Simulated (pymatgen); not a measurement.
# NaI in two crystal structures

NaI is shown here in two structures: tetragonal I4₁/amd with a = 4.429 Å and c = 16.728 Å, and orthorhombic Pmma with a = 4.622 Å, b = 4.270 Å and c = 7.798 Å; both cells were computed by DFT. Both X-ray powder patterns were calculated from the crystal structure from 1° to 18° for X-rays of 0.4959 Å (kinematic theory, neutral, spherical atoms, the atoms at rest). Lines under 0.5 % of the strongest are left out.

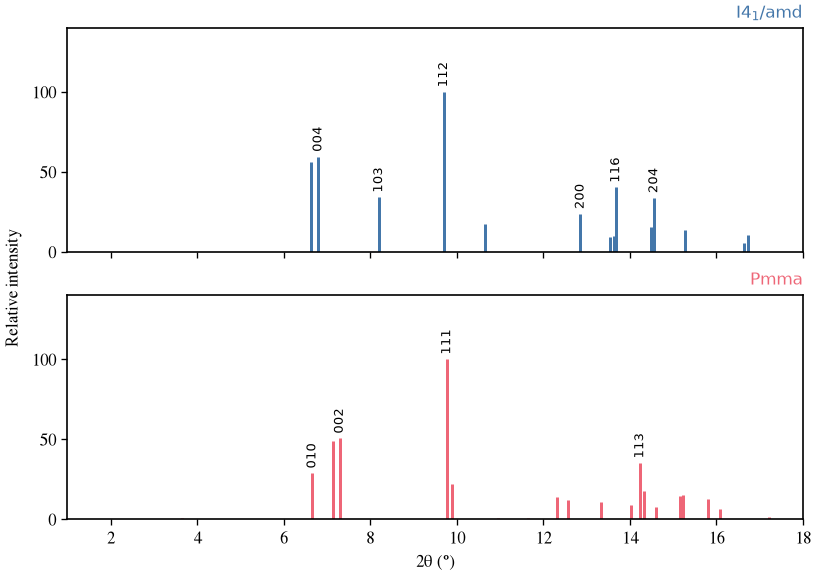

A line at 8.20° (34 %) points to I4₁/amd: Pmma has none within 0.6° of it. The I4₁/amd form takes 41.0 Å³ an atom, the Pmma form 38.5 Å³. The simulation doesn't tell which of the two is stable.

Run times and hardware (pymatgen, X-ray powder pattern, NaI): 2 runs, 1.1 s each, on 1 thread of Arm Neoverse V2, shared host.
